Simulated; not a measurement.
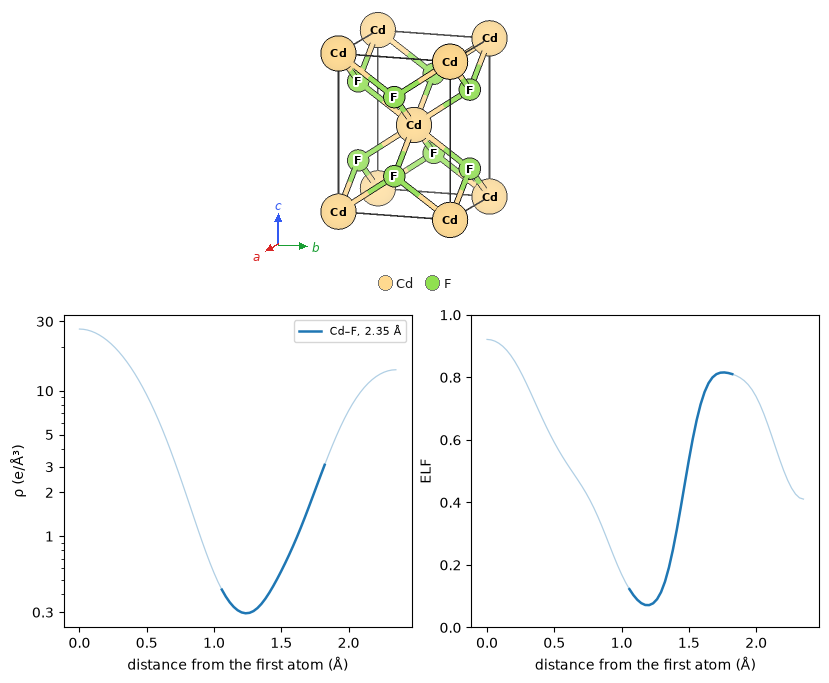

CdF2. Valence pseudo-density and ELF along straight lines between neighbouring atoms. Thin, pale parts lie inside the atomic spheres. The structure is drawn too.

Space group I4/mmm; changed on purpose from its base cell (in-plane strain +0.02, out-of-plane length and atoms relaxed by PAW); computed pressure about −3 GPa in this cell.

Method: DFT, PBEsol, PAW with the program's default frozen-core files, scalar-relativistic; relaxation of cell and atoms.

The density is the valence pseudo-density of a PAW calculation; it isn't the true density close to the nuclei.

**What can be read from the curves?**

Cd–F (2.35 Å): ρ at the midpoint is about 0.31 e/Å³; the ELF is about 0.05 at the midpoint: no localised pair shows between them.

Timing: the PBEsol relaxation behind this (3 atoms in its input) took 4.8 s (wall time) on one thread of Intel Xeon 6975P-C (Granite Rapids), with a peak memory of 0.41 GiB. The host was shared, and the program was a development build.
